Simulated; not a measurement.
# KMgH3: properties at the relaxed cell, part 3 of 3

This session takes KMgH3 and sets out to compute bands, density of states and charges, get the carriers' masses, compare with the cell as listed, compute the optical spectrum and measure the bulk modulus from energies at several volumes.

DFT PBE, scalar-relativistic, plane waves, PAW.

## (16) Volume × 0.91

input.yaml

```yaml
crystal:
  lattice:
    - [3.9004347361, 0.0, 0.0]
    - [0.0, 3.9004347361, 0.0]
    - [0.0, 0.0, 3.9004347361]
  atoms:
    - { symbol: K, position: [0.0, 0.0, 0.0] }
    - { symbol: Mg, position: [0.5, 0.5, 0.5] }
    - { symbol: H, position: [0.0, 0.5, 0.5] }
    - { symbol: H, position: [0.5, 0.0, 0.5] }
    - { symbol: H, position: [0.5, 0.5, 0.0] }
basis:
  ecutwfc: 420
kpoints:
  mp_grid: { grid: [8, 8, 8] }
hamiltonian:
  xc: pbe
scf:
  occupations: { method: gaussian, width: 0.02 }
output:
  forces: true
  stress: true
  eigenvalues: true
  write_density: true
  write_potential: true
  elf: true
  volumetric_format: npy
```

Launch:

```bash
$ dft run input.yaml --threads 1 --pin off --max-ram 2560MiB --backend cpu --events-out ev --progress --plain --runs-dir out
```

The program printed:

```text
[... 35 lines left out ...]
SCF 1 converged in 6 iterations: F = -3510.439063 eV  dr2 = 7.14e-10
SCF converged after 6 iterations
Free energy (F): -3510.439063 eV
Harris-Foulkes:  -3510.439063 eV  (|F-HF|=4.62e-10)
Internal energy: -3510.439063 eV  (E = F + TS)
E sigma→0 (E₀):  -3510.439063 eV
Fermi energy:    5.128220 eV
--- Per-component energies (eV) ---
  E_band       = -455.804319
  E_kinetic    = 374.058616
  E_local      = -2201.510076  (includes V_loc(G=0)·N_el)
  E_nonlocal   = 112.189390
  E_hartree    = 778.713825
  E_xc         = -193.135316
  E_vxc        = -239.813612  (∫ρ·V_xc dr)
  E_paw        = -1075.479794  (= ΣΔE_a)
  E_vpaw       = -58.152169  (= ΣTr[D̂ρ^β])
  E_aug_tail   = -0.003917  (compensation charges beyond the density's cutoff)
  E_ewald      = -1305.271790
  E_smearing   = -0.000000  (= −TS)
  E_closure    = -0.000000  (closes the sum)
  Σ components = -3510.439063   (vs F -3510.439063, Δ=0.00e0)
--- Forces (eV/Å), atoms counted from 1 ---
  atom   1  K     -0.00000000     0.00000000    -0.00000000
  atom   2  Mg     0.00000000     0.00000000     0.00000000
  atom   3  H      0.00000000    -0.00000000    -0.00000000
  atom   4  H     -0.00000000     0.00000000     0.00000000
  atom   5  H     -0.00000000    -0.00000000     0.00000000
  max |Σ_I F_I| component: 3.51e-29 eV/Å
--- Stress (GPa, compression-positive) ---
        3.838142       0.000000       0.000000
       -0.000000       3.838142       0.000000
        0.000000       0.000000       3.838142
  P = ⅓ Tr σ = 3.8381 GPa (38.381 kbar)
--- Band table (eV; the first three rows and the last of 35) ---
  k-point 0: bands = ["-70.2414", "-36.9943", "-36.9943", "-36.9943", "-25.0817", "-8.5322", "-8.5322", "-8.5322", "-2.0077", "3.2199", "3.2199", "9.9585", "9.9585", "9.9585", "12.1286", "12.1286"]
  k-point 1: bands = ["-70.2414", "-36.9947", "-36.9943", "-36.9943", "-25.0790", "-8.5848", "-8.5282", "-8.5282", "-1.8407", "2.9785", "3.2860", "9.8626", "9.8626", "10.0426", "11.6696", "12.3032"]
  k-point 2: bands = ["-70.2413", "-36.9956", "-36.9943", "-36.9943", "-25.0725", "-8.7073", "-8.5184", "-8.5184", "-1.3718", "2.3211", "3.4571", "9.6331", "9.6331", "10.4590", "10.7607", "12.7286"]
  k-point 34: bands = ["-70.2412", "-36.9965", "-36.9965", "-36.9965", "-25.0305", "-8.7117", "-8.7117", "-8.7117", "1.5220", "1.5220", "1.5220", "6.5198", "9.7856", "9.7856", "9.7856", "14.3436"]
```

It took 4.3 s on 1 thread of an x86-64 CPU, shared host; peak memory 0.34 GiB.

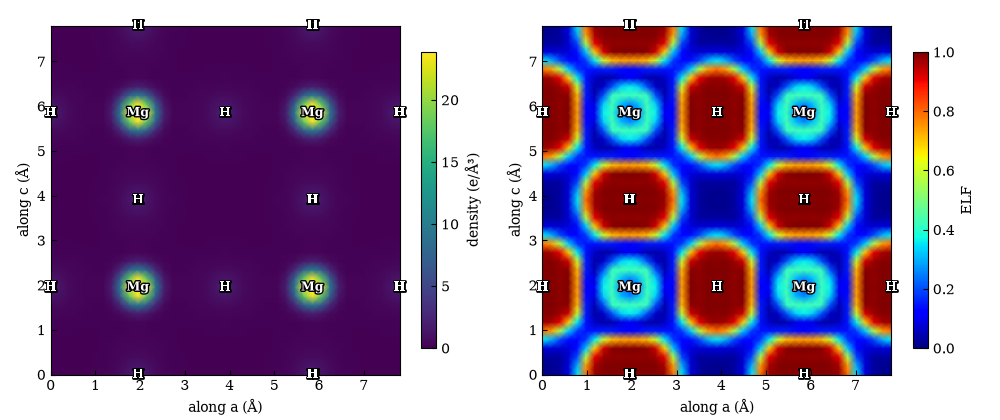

Density (left) and ELF (right) in a lattice plane of the grid's cell (edges 3.90 and 3.90 Å, at 0.500 of the third edge), which holds Mg and H. Only atoms in the plane are labelled; the density scale stops at 23.86 e/Å³. Both are smooth fields of the valence electrons: close to the nuclei they are not physical.

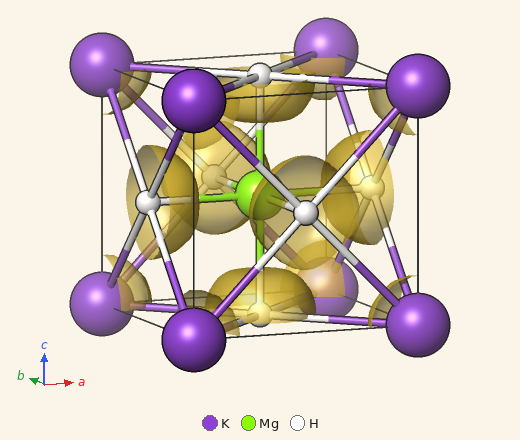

Surface of ELF = 0.85, drawn in one cell.

Maxima of ELF outside the ion cores: 1.00 at H.

## (17) Changing settings: starting moments, lower_state_search standard, spin_polarized true

input.yaml

```yaml
crystal:
  lattice:
    - [3.9004347361, 0.0, 0.0]
    - [0.0, 3.9004347361, 0.0]
    - [0.0, 0.0, 3.9004347361]
  atoms:
    - { symbol: K, position: [0.0, 0.0, 0.0], spin: -2.0 }
    - { symbol: Mg, position: [0.5, 0.5, 0.5], spin: 0.5 }
    - { symbol: H, position: [0.0, 0.5, 0.5], spin: 1.0 }
    - { symbol: H, position: [0.5, 0.0, 0.5], spin: -1.0 }
    - { symbol: H, position: [0.5, 0.5, 0.0], spin: -4.0 }
basis:
  ecutwfc: 420
kpoints:
  mp_grid: { grid: [8, 8, 8] }
hamiltonian:
  xc: pbe
scf:
  occupations: { method: gaussian, width: 0.02 }
  lower_state_search: standard
output:
  forces: true
  eigenvalues: true
  stress: true
magnetization:
  spin_polarized: true
```

Launch:

```bash
$ dft run input.yaml --threads 1 --pin off --max-ram 2560MiB --backend cpu --events-out ev --progress --plain --runs-dir out
```

The program printed, shortened:

```text
Warning: RAYON_NUM_THREADS=1 ignored (pool sized by the plan → 1); use --threads N
[...]
[... 5 set-up lines as earlier in the session ...]
[...]
Crystal: 5 atoms, lattice volume = 59.339 Å³
Basis set: ecut = 420 eV, 1189 PW (Γ), exchange–correlation on 54×54×54 points (8 copies of the dense FFT grid, shifted against one another)
[...]
WARN: the starting moments were not kept: the SCF closed with an absolute magnetisation of 1.1e-6 μB, where they sum to 8.5 μB in size (5 sites). That is at most 0.1 of that sum. Measured as dr2_m measures the in/out step, that magnetisation stands 3.3e-13 eV from none, at or under the [...]
E sigma→0 (E₀):  -3510.439063 eV
Fermi energy:    5.128237 eV
[...]
--- Forces (eV/Å), atoms counted from 1 ---
  atom   1  K      0.00000000     0.00000000     0.00000000
  atom   2  Mg     0.00000000     0.00000000     0.00000000
  atom   3  H      0.00000000     0.00000000     0.00000000
  atom   4  H      0.00000000     0.00000000     0.00000000
  atom   5  H      0.00000000     0.00000000     0.00000000
[...]
--- Stress (GPa, compression-positive) ---
        3.838177       0.000000       0.000000
        0.000000       3.838178       0.000000
        0.000000       0.000000       3.838178
  P = ⅓ Tr σ = 3.8382 GPa (38.382 kbar)
--- Band table (eV; the first three rows and the last of 250) ---
[... band rows left out ...]
[...]
```

Run time: 42 s. Hardware: 1 thread of an x86-64 CPU, shared host; peak memory 0.51 GiB.

| run | ending | energy change | pressure (GPa) | gap (eV) | force (eV/Å) | cycles | time |
| --- | --- | --- | --- | --- | --- | --- | --- |
| step 16 | converged | 0 | 3.8 | 2.78 | 0.00 | 6 | 4.3 s |
| variant | converged | 0.0 meV/atom | 3.8 | 2.78 | 0.00 | 14 | 42 s |

With the changed spin polarisation and search for lower states the energy stays within 0.5 meV/atom: no moment survives, so both runs end on the same non-magnetic state.

## (18) Volume × 1.10

Changes to input.yaml since step 16:

```diff
@@ -2,5 +2,5 @@
   lattice:
-    - [3.9004347361, 0.0, 0.0]
-    - [0.0, 3.9004347361, 0.0]
-    - [0.0, 0.0, 3.9004347361]
+    - [4.1549274647, 0.0, 0.0]
+    - [0.0, 4.1549274647, 0.0]
+    - [0.0, 0.0, 4.1549274647]
   atoms:
@@ -23,5 +23 @@
   eigenvalues: true
-  write_density: true
-  write_potential: true
-  elf: true
-  volumetric_format: npy
```

Launch:

```bash
$ dft run input.yaml --threads 1 --pin off --max-ram 2560MiB --backend cpu --events-out ev --progress --plain --runs-dir out
```

The program printed, shortened:

```text
Warning: RAYON_NUM_THREADS=1 ignored (pool sized by the plan → 1); use --threads N
[...]
[... 5 set-up lines as earlier in the session ...]
[...]
Crystal: 5 atoms, lattice volume = 71.728 Å³
[...]
  atom   5  H     -0.00000000     0.00000000    -0.00000000
[...]
--- Stress (GPa, compression-positive) ---
       -2.804572       0.000000       0.000000
       -0.000000      -2.804572       0.000000
        0.000000       0.000000      -2.804572
  P = ⅓ Tr σ = -2.8046 GPa (-28.046 kbar)
--- Band table (eV; the first three rows and the last of 35) ---
  k-point 0: bands = ["-72.0970", "-38.8492", "-38.8492", "-38.8492", "-26.6499", "-10.1115", "-10.1115", "-10.1115", "-2.7042", "2.0194", "2.0194", "7.9340", "7.9340", "7.9340", "10.3418"]
[...]
```

Run time: 3.3 s. Hardware: 1 thread of an x86-64 CPU, shared host; peak memory 0.35 GiB.

## (19) The cell scaled to 0.88 of its volume

Changes to input.yaml since step 18:

```diff
@@ -2,5 +2,5 @@
   lattice:
-    - [4.1549274647, 0.0, 0.0]
-    - [0.0, 4.1549274647, 0.0]
-    - [0.0, 0.0, 4.1549274647]
+    - [3.8570929849, 0.0, 0.0]
+    - [0.0, 3.8570929849, 0.0]
+    - [0.0, 0.0, 3.8570929849]
   atoms:
```

Launch:

```bash
$ dft run input.yaml --threads 1 --pin off --max-ram 2560MiB --backend cpu --events-out ev --progress --plain --runs-dir out
```

The program printed, shortened:

```text
Warning: RAYON_NUM_THREADS=1 ignored (pool sized by the plan → 1); use --threads N
[...]
[... 5 set-up lines as earlier in the session ...]
[...]
Crystal: 5 atoms, lattice volume = 57.383 Å³
[...]
  atom   5  H      0.00000000    -0.00000000    -0.00000000
[...]
--- Stress (GPa, compression-positive) ---
        5.546212      -0.000000       0.000000
        0.000000       5.546212       0.000000
        0.000000      -0.000000       5.546212
  P = ⅓ Tr σ = 5.5462 GPa (55.462 kbar)
--- Band table (eV; the first three rows and the last of 35) ---
  k-point 0: bands = ["-69.8915", "-36.6446", "-36.6446", "-36.6446", "-24.7858", "-8.2321", "-8.2321", "-8.2321", "-1.8600", "3.4534", "3.4534", "10.3584", "10.3584", "10.3584", "12.4740"]
[...]
```

It took 3.4 s on 1 thread of an x86-64 CPU, shared host; peak memory 0.33 GiB.

## (20) Equation of state

| volume (Å³/atom) | energy above the lowest point (meV/atom) | pressure (GPa) | gap on the mesh (eV) |
| --- | --- | --- | --- |
| 11.477 | 24.3 | 5.55 | 2.91 |
| 11.868 | 12.9 | 3.84 | 2.78 |
| 12.259 | 5.4 | 2.36 | 2.67 |
| 12.650 | 1.2 | 1.08 | 2.56 |
| 13.042 | 0.0 | -0.04 | 2.45 |
| 13.433 | 1.3 | -1.00 | 2.35 |
| 13.824 | 4.8 | -1.85 | 2.26 |
| 14.346 | 12.4 | -2.80 | 2.14 |

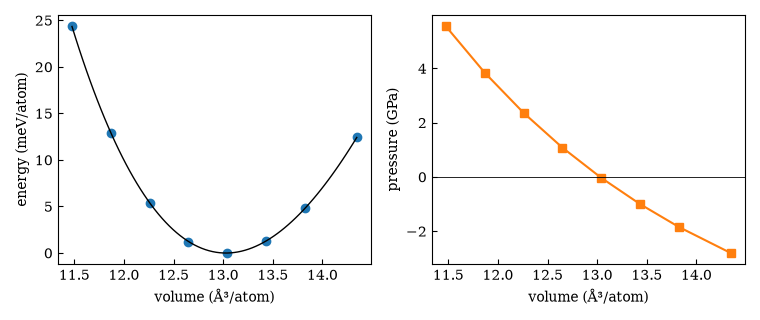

Energy with the third-order Birch-Murnaghan fit and pressure against volume.

## (21) Summary of results

The summary covers parts 1 to 3.

| quantity | value |
| --- | --- |
| gap | 2.45 eV, indirect on the path |
| Bader charges | K +0.77, Mg +1.60, H -0.79 e |
| gap over the zone | 2.45 eV, indirect |
| valence top, conduction bottom (fractional k) | (0.000, 0.000, 0.500), (0.500, 0.500, 0.500) |
| hole masses | 0.49 to 1.39 m0 along the directions sampled |
| electron masses | 0.35 to 0.35 m0 along the directions sampled |
| listed cell | 0.0 meV/atom above the relaxed cell, 0.0 GPa, gap 2.45 eV |
| highest peak of ε₂ (x) | 12.3 at 5.6 eV |
| reflectivity at 2.2 eV (x) | 0.11 |
| ε₁ at zero energy (x) | 3.63 |
| α passes 10⁴ cm⁻¹ (x) | at 4.6 eV |
| equilibrium volume of the fit | 13.03 Å³/atom |
| bulk modulus | 35 GPa |
| its pressure derivative | 3.7 |
| step 3, run with mixing.algorithm broyden, mixing.beta 0.95, mixing.ndim 1, preconditioner none (against step 2) | converged, 4 SCF cycles |
| step 11, run with symmetry.detect false (against step 10) | 0.0 meV/atom |
| step 13, run with symmetry.detect false, preconditioner kerker (against step 12) | 0.0 meV/atom |
| step 15, run with accuracy medium, ecutwfc left out (against step 14) | 0.0 meV/atom |
| step 17, run with starting moments, lower_state_search standard, spin_polarized true (against step 16) | 0.0 meV/atom |

The gap is 2.45 eV, with the valence top at X and the conduction bottom at R on the path. Of the projected weight, the top eV of the valence band is H 1s (99 %), and the lowest eV of the conduction band Mg 3s (88 %). Bader charges of up to 1.6 e point to largely ionic bonding. Electron masses come out at 0.35 and hole masses at 0.49 to 1.39 m0. These cover the sampled directions only. The listed cell costs 0.0 meV/atom and carries a pressure of 0.0 GPa at this level. The absorption edge (4.6 eV along x) is to be set beside the least direct gap on the SCF mesh, 4.50 eV; the indirect gap of 2.45 eV gives no absorption without phonons. The energies are Kohn-Sham differences, with no quasiparticle shift and no excitons. With a semilocal gap the spectrum usually lies too low in energy, while excitons would move weight downwards. The fit puts the minimum at 13.03 Å³/atom with B = 35 GPa and B' = 3.7. The gap on the mesh goes from 2.91 eV at the smallest volume to 2.14 eV at the largest.
